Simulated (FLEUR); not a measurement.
# CrCuO2: which magnetic order is lowest, part 2 of 4

A self-consistent run ends on one state, which hangs on the start. Several orders of CrCuO2 are started in FLEUR and their energies compared.

FLEUR MaX-R8.1; PBE with U = 3.5 eV on Cr d and U = 6 eV on Cu d; all-electron FLAPW, Dirac cores, scalar-relativistic bands.

So far. Step 2 (Order 1, typed as ferro ++): After 26 cycles the largest moment stands at 2.93 μB.

### 3. Start 2: antiferro q=(0,0,1/2) +-+-

An opposed order shows whether neighbours prefer unlike signs.

This order needs a doubled cell of 8 atoms. The mesh is halved along the doubled vector, so that both cells sample the same points. The k list default-1 (kpts.xml, not shown) is a Γ-centred 10×10×5 mesh.

inp.xml reads:

```
<?xml version="1.0" encoding="UTF-8" standalone="no"?>
<fleurInput fleurInputVersion="0.39">
   <comment>
      CrCuO2
   </comment>
   <calculationSetup>
      <cutoffs Kmax="4.4" Gmax="13.2" GmaxXC="13.2" numbands="0"/>
      <scfLoop itmax="120" minDistance="0.0001" maxIterBroyd="15" imix="Anderson" alpha="0.05" precondParam="0.0" spinf="2.0" sdNocoIR="T"/>
      <coreElectrons ctail="T" frcor="F" kcrel="0" coretail_lmax="0"/>
      <xcFunctional name="pbe" relativisticCorrections="F"/>
      <magnetism jspins="2"/>
      <soc l_soc="F" theta="0.0" phi="0.0" spav="F"/>
      <expertModes spex="0" secvar="F"/>
      <geometryOptimization l_f="F" forcealpha="1.0" forcemix="BFGS" epsdisp="0.00001" epsforce="0.00001"/>
      <ldaU l_linMix="F" mixParam="0.05" spinf="1.0"/>
   </calculationSetup>
   <cell>
      <bzIntegration valenceElectrons="74.0" mode="hist" fermiSmearingEnergy="0.00367493">
         <kPointListSelection listName="default-1"/>
         <xi:include xmlns:xi="http://www.w3.org/2001/XInclude" href="kpts.xml"> </xi:include>
      </bzIntegration>
      <xi:include xmlns:xi="http://www.w3.org/2001/XInclude" href="sym.xml"> </xi:include>
      <bulkLattice scale="1.0">
         <bravaisMatrix>
            <row-1>    2.8094558294428196     1.6220400793972072    10.7714389102200006</row-1>
            <row-2>   -2.8094558294428196     1.6220400793972072    10.7714389102200006</row-2>
            <row-3>    0.0000000000000000    -6.4881603175888287    21.5428778204400011</row-3>
         </bravaisMatrix>
      </bulkLattice>
   </cell>
   <atomSpecies>
      <species name="Chromium (3.000" element="Cr" atomicNumber="24">
         <mtSphere radius="2.44" gridPoints="807" logIncrement="0.015"/>
         <atomicCutoffs lmax="10" lnonsphr="8"/>
         <electronConfig flipSpins="F">
            <coreConfig>(1s1/2) (2s1/2) (2p1/2) (2p3/2)</coreConfig>
            <valenceConfig>(3s1/2) (3p1/2) (3p3/2) (4s1/2) (3d3/2) (3d5/2)</valenceConfig>
            <stateOccupation state="(4s1/2)" spinUp="0.5" spinDown="0.5"/>
            <stateOccupation state="(3d3/2)" spinUp="1.0" spinDown="1.0"/>
            <stateOccupation state="(3d5/2)" spinUp="3.0" spinDown="0.0"/>
         </electronConfig>
         <energyParameters s="4" p="4" d="3" f="4"/>
         <ldaU l="2" U="3.5" J="0.0" l_amf="F"/>
         <lo type="SCLO" l="0" n="3" eDeriv="0"/>
         <lo type="SCLO" l="1" n="3" eDeriv="0"/>
      </species>
      <species name="Chromium (-3.000" element="Cr" atomicNumber="24">
         <mtSphere radius="2.44" gridPoints="807" logIncrement="0.015"/>
         <atomicCutoffs lmax="10" lnonsphr="8"/>
         <electronConfig flipSpins="F">
            <coreConfig>(1s1/2) (2s1/2) (2p1/2) (2p3/2)</coreConfig>
            <valenceConfig>(3s1/2) (3p1/2) (3p3/2) (4s1/2) (3d3/2) (3d5/2)</valenceConfig>
            <stateOccupation state="(4s1/2)" spinUp="0.5" spinDown="0.5"/>
            <stateOccupation state="(3d3/2)" spinUp="1.0" spinDown="1.0"/>
            <stateOccupation state="(3d5/2)" spinUp="0.0" spinDown="3.0"/>
         </electronConfig>
         <energyParameters s="4" p="4" d="3" f="4"/>
         <ldaU l="2" U="3.5" J="0.0" l_amf="F"/>
         <lo type="SCLO" l="0" n="3" eDeriv="0"/>
         <lo type="SCLO" l="1" n="3" eDeriv="0"/>
      </species>
      <species name="Copper (Cu1.001" element="Cu" atomicNumber="29">
         <mtSphere radius="2.17" gridPoints="717" logIncrement="0.017"/>
         <atomicCutoffs lmax="8" lnonsphr="6"/>
         <electronConfig flipSpins="F">
            <coreConfig>(1s1/2) (2s1/2) (2p1/2) (2p3/2) (3s1/2) (3p1/2) (3p3/2)</coreConfig>
            <valenceConfig>(4s1/2) (3d3/2) (3d5/2)</valenceConfig>
            <stateOccupation state="(4s1/2)" spinUp="1.0" spinDown="0.0"/>
         </electronConfig>
         <energyParameters s="4" p="4" d="3" f="4"/>
         <ldaU l="2" U="6.0" J="0.0" l_amf="F"/>
      </species>
      <species name="Copper (Cu-1.001" element="Cu" atomicNumber="29">
         <mtSphere radius="2.17" gridPoints="717" logIncrement="0.017"/>
         <atomicCutoffs lmax="8" lnonsphr="6"/>
         <electronConfig flipSpins="F">
            <coreConfig>(1s1/2) (2s1/2) (2p1/2) (2p3/2) (3s1/2) (3p1/2) (3p3/2)</coreConfig>
            <valenceConfig>(4s1/2) (3d3/2) (3d5/2)</valenceConfig>
            <stateOccupation state="(4s1/2)" spinUp="0.0" spinDown="1.0"/>
         </electronConfig>
         <energyParameters s="4" p="4" d="3" f="4"/>
         <ldaU l="2" U="6.0" J="0.0" l_amf="F"/>
      </species>
      <species name="Oxygen (O)" element="O" atomicNumber="8">
         <mtSphere radius="1.23" gridPoints="407" logIncrement="0.026"/>
         <atomicCutoffs lmax="6" lnonsphr="4"/>
         <electronConfig flipSpins="F">
            <coreConfig>(1s1/2)</coreConfig>
            <valenceConfig>(2s1/2) (2p1/2) (2p3/2)</valenceConfig>
            <stateOccupation state="(2p1/2)" spinUp="0.666667" spinDown="0.666667"/>
            <stateOccupation state="(2p3/2)" spinUp="1.333333" spinDown="1.333333"/>
         </electronConfig>
         <energyParameters s="2" p="2" d="3" f="4"/>
      </species>
   </atomSpecies>
   <atomGroups>
      <atomGroup species="Chromium (3.000">
         <relPos label="                   1">1.000/2.000 1.000/2.000 1.000/4.000</relPos>
         <force calculate="T" relaxXYZ="TTT"/>
      </atomGroup>
      <atomGroup species="Chromium (-3.000">
         <relPos label="                   2">1.000/2.000 1.000/2.000 -1.000/4.000</relPos>
         <force calculate="T" relaxXYZ="TTT"/>
      </atomGroup>
      <atomGroup species="Copper (Cu1.001">
         <relPos label="                   3">.0000000000 .0000000000 .0000000000</relPos>
         <force calculate="T" relaxXYZ="TTT"/>
      </atomGroup>
      <atomGroup species="Copper (Cu-1.001">
         <relPos label="                   4">.0000000000 .0000000000 1.000/2.000</relPos>
         <force calculate="T" relaxXYZ="TTT"/>
      </atomGroup>
      <atomGroup species="Oxygen (O)">
         <relPos label="                   5">.1079200000 .1079200000 .0539600000</relPos>
         <force calculate="T" relaxXYZ="TTT"/>
      </atomGroup>
      <atomGroup species="Oxygen (O)">
         <relPos label="                   6">.1079200000 .1079200000 -.4460400000</relPos>
         <force calculate="T" relaxXYZ="TTT"/>
      </atomGroup>
      <atomGroup species="Oxygen (O)">
         <relPos label="                   7">-.1079200000 -.1079200000 .4460400000</relPos>
         <force calculate="T" relaxXYZ="TTT"/>
      </atomGroup>
      <atomGroup species="Oxygen (O)">
         <relPos label="                   8">-.1079200000 -.1079200000 -.0539600000</relPos>
         <force calculate="T" relaxXYZ="TTT"/>
      </atomGroup>
   </atomGroups>
   <output dos="F" band="F" slice="F">
      <bandDOS minEnergy="-.5*Htr" maxEnergy="0.5*Htr" sigma="0.015" storeEVData="T"/>
      <plotting iplot="0" polar="F">
         <plot TwoD="T" vec1="  1.0  0.0  0.0" vec2="  0.0  1.0  0.0" vec3="  0.0  0.0  1.0" zero="  0.0  0.0  0.0" file="plot"/>
      </plotting>
      <moessbauerParams electricFieldGradient="F" isomerShift="F" coreHyperfine="F" valenceHyperfine="F"/>
   </output>
</fleurInput>
```

crystal.txt reads:

```
CrCuO2
&input film=F cartesian=F /
1.48670000000  0.85834664520  5.70000000000
-1.48670000000  0.85834664520  5.70000000000
0.00000000000  -3.43338658080  11.40000000000
1.8897261246
1.0 1.0 1.0

8
24 0.50000000000  0.50000000000  0.25000000000 : 3.000
24 0.50000000000  0.50000000000  0.75000000000 : -3.000
29 0.00000000000  0.00000000000  0.00000000000 : 1.001
29 0.00000000000  0.00000000000  0.50000000000 : -1.001
8 0.10792000000  0.10792000000  0.05396000000
8 0.10792000000  0.10792000000  0.55396000000
8 0.89208000000  0.89208000000  0.44604000000
8 0.89208000000  0.89208000000  0.94604000000

&kpt div1=10 div2=10 div3=5 gamma=T /
```

Run with:

```console
$ OMP_NUM_THREADS=1 inpgen -f crystal.txt > inpgen.log  # inp.xml is then edited as shown
$ OMP_NUM_THREADS=1 mpirun -n 8 fleur_MPI > fleur.log
```

The program printed:

```text
[banner, memory and clock lines left out]
Welcome to FLEUR        (www.flapw.de)
      MaX-Release 8.1          (www.max-centre.eu)

 ========== k-point set info ==========
 Selected k-point list: default-1
 k-point list type: mesh
 0 x 0 x 0
 Number of k points: 144

 [... set-up left out ...]
 no density matrix found ... skipping LDA+U
 Reset of history
 Iteration:     1   Distance:      43.40149612 me/bohr^3
 Iteration:     2   Distance:      33.46215061 me/bohr^3
 Iteration:     3   Distance:      29.01249983 me/bohr^3
 Iteration:     4   Distance:      16.02468388 me/bohr^3
 Iteration:     5   Distance:      18.79121276 me/bohr^3
 Iteration:     6   Distance:       4.45402878 me/bohr^3
 Iteration:     7   Distance:       3.56390240 me/bohr^3
 Iteration:     8   Distance:       1.76402631 me/bohr^3
 Iteration:     9   Distance:       1.58989504 me/bohr^3
 Iteration:    10   Distance:       0.89085500 me/bohr^3

--- out.xml (last complete iteration) ---
<iteration numberForCurrentRun="   10" overallNumber="   10">
         [... left out ...]
         <bandgap value="2.3428825597" units="eV"/>
         <sumValenceSingleParticleEnergies value="-21.5087458878" units="Htr"/>
         <FermiEnergy value="0.2526710934" units="Htr"/>
         [... left out ...]
         <magneticMomentsInMTSpheres units="muBohr">
            <globalMagMoment atomType="1" vec="0.00000   0.00000   2.88573"/>
            <globalMagMoment atomType="2" vec="0.00000   0.00000  -2.88573"/>
            <globalMagMoment atomType="3" vec="0.00000   0.00000  -0.01157"/>
            <globalMagMoment atomType="4" vec="0.00000   0.00000   0.01157"/>
            <globalMagMoment atomType="5" vec="0.00000   0.00000  -0.00844"/>
            <globalMagMoment atomType="6" vec="0.00000   0.00000   0.00844"/>
            <globalMagMoment atomType="7" vec="0.00000   0.00000  -0.00433"/>
            <globalMagMoment atomType="8" vec="0.00000   0.00000   0.00433"/>
         </magneticMomentsInMTSpheres>
         [... left out ...]
         <totalEnergy value="    -5712.5591109591" units="Htr">
            <sumOfEigenvalues value="    -3265.0478000719">
               <coreElectrons value="-3243.5390541841"/>
               <valenceElectrons value="-21.5087458878"/>
            </sumOfEigenvalues>
         [... left out ...]
            <freeEnergy value="-5712.5591109591"/>
            <extrapolationTo0K value="-5712.5591109591"/>
         </totalEnergy>
         <ldaUDensityMatrix>
            <densityMatrixFor spin="1" atomType="1" uIndex="1" l="2" U="3.50000000" J="0.00000000">
               (+0.70808,+0.00000) (-0.00009,+0.00332) (-0.00244,+0.00010) (-0.00004,-0.31040) (+0.00734,+0.00000)
               (-0.00009,-0.00332) (+0.54794,+0.00000) (+0.00016,+0.00236) (-0.00047,+0.00000) (-0.00004,+0.31040)
[...]
(+0.00017,+0.00001) (+0.00005,-0.00007) (+0.84487,+0.00000) (+0.00005,-0.00007) (+0.00017,+0.00001)
               (+0.00002,-0.00035) (-0.00006,+0.00000) (+0.00005,+0.00007) (+0.95279,+0.00000) (+0.00006,+0.00000)
               (+0.00000,+0.00000) (+0.00002,+0.00035) (+0.00017,-0.00001) (+0.00006,+0.00000) (+0.93720,+0.00000)
            </densityMatrixFor>
            <densityMatrixFor spin="1" atomType="4" uIndex="4" l="2" U="6.00000000" J="0.00000000">
               (+0.93811,+0.00000) (-0.00006,+0.00000) (-0.00028,+0.00002) (-0.00002,+0.00035) (+0.00001,+0.00000)
               (-0.00006,+0.00000) (+0.95327,+0.00000) (-0.00003,+0.00004) (-0.00009,+0.00000) (-0.00002,-0.00035)
               (-0.00028,-0.00002) (-0.00003,-0.00004) (+0.85692,+0.00000) (-0.00003,-0.00004) (-0.00028,-0.00002)
               (-0.00002,-0.00035) (-0.00009,+0.00000) (-0.00003,+0.00004) (+0.95327,+0.00000) (-0.00006,+0.00000)
               (+0.00001,+0.00000) (-0.00002,+0.00035) (-0.00028,+0.00002) (-0.00006,+0.00000) (+0.93811,+0.00000)
            </densityMatrixFor>
            <densityMatrixFor spin="2" atomType="1" uIndex="1" l="2" U="3.50000000" J="0.00000000">
               (+0.12328,+0.00000) (-0.00002,-0.00141) (-0.00079,+0.00004) (-0.00002,+0.08629) (+0.00000,+0.00000)
               (-0.00002,+0.00141) (+0.15807,+0.00000) (+0.00001,+0.00003) (-0.00253,+0.00000) (-0.00002,-0.08629)
               (-0.00079,-0.00004) (+0.00001,-0.00003) (+0.04361,+0.00000) (+0.00001,-0.00003) (-0.00079,-0.00004)
               (-0.00002,-0.08629) (-0.00253,+0.00000) (+0.00001,+0.00003) (+0.15807,+0.00000) (-0.00002,+0.00141)
               (+0.00000,+0.00000) (-0.00002,+0.08629) (-0.00079,+0.00004) (-0.00002,-0.00141) (+0.12328,+0.00000)
            </densityMatrixFor>
            <densityMatrixFor spin="2" atomType="2" uIndex="2" l="2" U="3.50000000" J="0.00000000">
               (+0.70808,+0.00000) (-0.00009,+0.00332) (-0.00244,+0.00010) (-0.00004,-0.31040) (+0.00734,+0.00000)
               (-0.00009,-0.00332) (+0.54794,+0.00000) (+0.00016,+0.00236) (-0.00047,+0.00000) (-0.00004,+0.31040)
               (-0.00244,-0.00010) (+0.00016,-0.00236) (+0.94585,+0.00000) (+0.00016,-0.00236) (-0.00244,-0.00010)
               (-0.00004,+0.31040) (-0.00047,+0.00000) (+0.00016,+0.00236) (+0.54794,+0.00000) (-0.00009,-0.00332)
               (+0.00734,+0.00000) (-0.00004,-0.31040) (-0.00244,+0.00010) (-0.00009,+0.00332) (+0.70808,+0.00000)
            </densityMatrixFor>
            <densityMatrixFor spin="2" atomType="3" uIndex="3" l="2" U="6.00000000" J="0.00000000">
               (+0.93811,+0.00000) (-0.00006,+0.00000) (-0.00028,+0.00002) (-0.00002,+0.00035) (+0.00001,+0.00000)
               (-0.00006,+0.00000) (+0.95327,+0.00000) (-0.00003,+0.00004) (-0.00009,+0.00000) (-0.00002,-0.00035)
               (-0.00028,-0.00002) (-0.00003,-0.00004) (+0.85692,+0.00000) (-0.00003,-0.00004) (-0.00028,-0.00002)
               (-0.00002,-0.00035) (-0.00009,+0.00000) (-0.00003,+0.00004) (+0.95327,+0.00000) (-0.00006,+0.00000)
               (+0.00001,+0.00000) (-0.00002,+0.00035) (-0.00028,+0.00002) (-0.00006,+0.00000) (+0.93811,+0.00000)
            </densityMatrixFor>
            <densityMatrixFor spin="2" atomType="4" uIndex="4" l="2" U="6.00000000" J="0.00000000">
               (+0.93720,+0.00000) (+0.00006,+0.00000) (+0.00017,-0.00001) (+0.00002,+0.00035) (+0.00000,+0.00000)
               (+0.00006,+0.00000) (+0.95279,+0.00000) (+0.00005,+0.00007) (-0.00006,+0.00000) (+0.00002,-0.00035)
[... rest left out ...]
```

The job ended after 15 min (8 MPI ranks of Arm Neoverse N1, shared host; peak memory 1.8 GiB).

The run was cut off at its time limit.

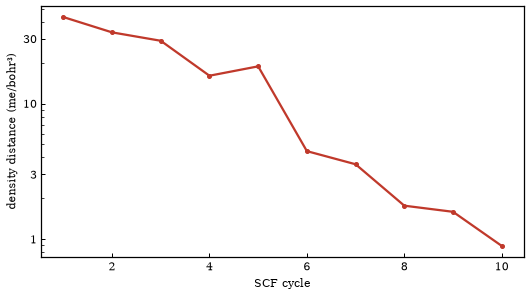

Distance of input and output densities by cycle.

After 10 cycles the density distance stands at 0.89 me/bohr³, still falling.

### 4. Order 3, typed as antiferro q=(0,1/2,1/2) +-+-

Reversing part of the moments tests the sign of the couplings between them.

This order needs a doubled cell of 8 atoms. The mesh is halved along the doubled vector, so that both cells sample the same points. The k list default-1 (kpts.xml, not shown) is a Γ-centred 10×5×10 mesh.

inp.xml: that of step 3 with these lines changed.

```diff
@@ -25,4 +25,4 @@
             <row-1>    2.8094558294428196     1.6220400793972072    10.7714389102200006</row-1>
-            <row-2>   -2.8094558294428196     1.6220400793972072    10.7714389102200006</row-2>
-            <row-3>    0.0000000000000000    -6.4881603175888287    21.5428778204400011</row-3>
+            <row-2>   -5.6189116588856391     3.2440801587944144    21.5428778204400011</row-2>
+            <row-3>   -2.8094558294428196    -1.6220400793972072    21.5428778204400011</row-3>
          </bravaisMatrix>
@@ -97,3 +97,3 @@
       <atomGroup species="Chromium (3.000">
-         <relPos label="                   1">1.000/2.000 1.000/2.000 1.000/4.000</relPos>
+         <relPos label="                   1">1.000/2.000 .0000000000 1.000/2.000</relPos>
          <force calculate="T" relaxXYZ="TTT"/>
@@ -101,3 +101,3 @@
       <atomGroup species="Chromium (-3.000">
-         <relPos label="                   2">1.000/2.000 1.000/2.000 -1.000/4.000</relPos>
+         <relPos label="                   2">1.000/2.000 1.000/2.000 1.000/2.000</relPos>
          <force calculate="T" relaxXYZ="TTT"/>
@@ -109,3 +109,3 @@
       <atomGroup species="Copper (Cu-1.001">
-         <relPos label="                   4">.0000000000 .0000000000 1.000/2.000</relPos>
+         <relPos label="                   4">.0000000000 1.000/2.000 .0000000000</relPos>
          <force calculate="T" relaxXYZ="TTT"/>
@@ -113,3 +113,4 @@
       <atomGroup species="Oxygen (O)">
-         <relPos label="                   5">.1079200000 .1079200000 .0539600000</relPos>
+         <relPos label="                   5">.1079200000 .0000000000 .1079200000</relPos>
+         <relPos label="                   7">-.1079200000 .0000000000 -.1079200000</relPos>
          <force calculate="T" relaxXYZ="TTT"/>
@@ -117,11 +118,4 @@
       <atomGroup species="Oxygen (O)">
-         <relPos label="                   6">.1079200000 .1079200000 -.4460400000</relPos>
-         <force calculate="T" relaxXYZ="TTT"/>
-      </atomGroup>
-      <atomGroup species="Oxygen (O)">
-         <relPos label="                   7">-.1079200000 -.1079200000 .4460400000</relPos>
-         <force calculate="T" relaxXYZ="TTT"/>
-      </atomGroup>
-      <atomGroup species="Oxygen (O)">
-         <relPos label="                   8">-.1079200000 -.1079200000 -.0539600000</relPos>
+         <relPos label="                   6">.1079200000 1.000/2.000 .1079200000</relPos>
+         <relPos label="                   8">-.1079200000 1.000/2.000 -.1079200000</relPos>
          <force calculate="T" relaxXYZ="TTT"/>
```

crystal.txt reads:

```
CrCuO2
&input film=F cartesian=F /
1.48670000000  0.85834664520  5.70000000000
-2.97340000000  1.71669329040  11.40000000000
-1.48670000000  -0.85834664520  11.40000000000
1.8897261246
1.0 1.0 1.0

8
24 0.50000000000  0.00000000000  0.50000000000 : 3.000
24 0.50000000000  0.50000000000  0.50000000000 : -3.000
29 0.00000000000  0.00000000000  0.00000000000 : 1.001
29 0.00000000000  0.50000000000  0.00000000000 : -1.001
8 0.10792000000  0.00000000000  0.10792000000
8 0.10792000000  0.50000000000  0.10792000000
8 0.89208000000  0.00000000000  0.89208000000
8 0.89208000000  0.50000000000  0.89208000000

&kpt div1=10 div2=5 div3=10 gamma=T /
```

The program printed:

```text
[banner, memory and clock lines left out]
Welcome to FLEUR        (www.flapw.de)
      MaX-Release 8.1          (www.max-centre.eu)

 ========== k-point set info ==========
 Selected k-point list: default-1
 k-point list type: mesh
 0 x 0 x 0
 Number of k points: 256

 [... set-up left out ...]
 no density matrix found ... skipping LDA+U
 Reset of history
 Iteration:     1   Distance:      43.42177703 me/bohr^3
 Iteration:     2   Distance:      33.45437140 me/bohr^3
 Iteration:     3   Distance:      29.00841465 me/bohr^3
[...]
[... left out ...]
            <freeEnergy value="-5712.5591198559"/>
            <extrapolationTo0K value="-5712.5591198559"/>
         </totalEnergy>
         [... left out ...]
         <ldaUDensityMatrixConvergence>
            <distance spin="1" distance="0.055754"/>
            <distance spin="2" distance="0.055754"/>
         </ldaUDensityMatrixConvergence>
         <densityConvergence units="me/bohr^3">
            <chargeDensity spin="1" distance="0.5226575727"/>
            <chargeDensity spin="2" distance="0.5226575727"/>
            <overallChargeDensity distance="0.8245996741"/>
            <spinDensity distance="0.6424321991"/>
         </densityConvergence>
      </iteration>
```

Elapsed: 16 min, on 8 MPI ranks; peak memory 1.6 GiB.

The run was cut off at its time limit.

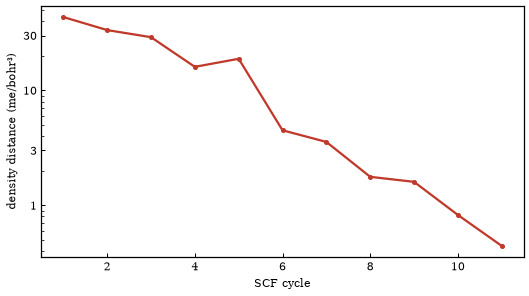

Distance of input and output densities by cycle.

After 11 cycles the density distance stands at 0.44 me/bohr³, still falling.

[end of part 2 of 4]

[Logs and program files are shortened in this print: banners, set-up blocks, solver, clock and traceback lines can be left out without a mark of their own.]

[Logs are printed without paths, hosts, clocks, repeated set-up lines and the standing remarks that a program may print on its own settings, such as how far it seeks lower states.]

[Hosts, paths, dates, database ids (printed as entryN), source tags and the programs' standing remarks are cut or masked in the printed files.]

[Where a cell is said to come from a database of computed structures, the database is the Materials Project.]
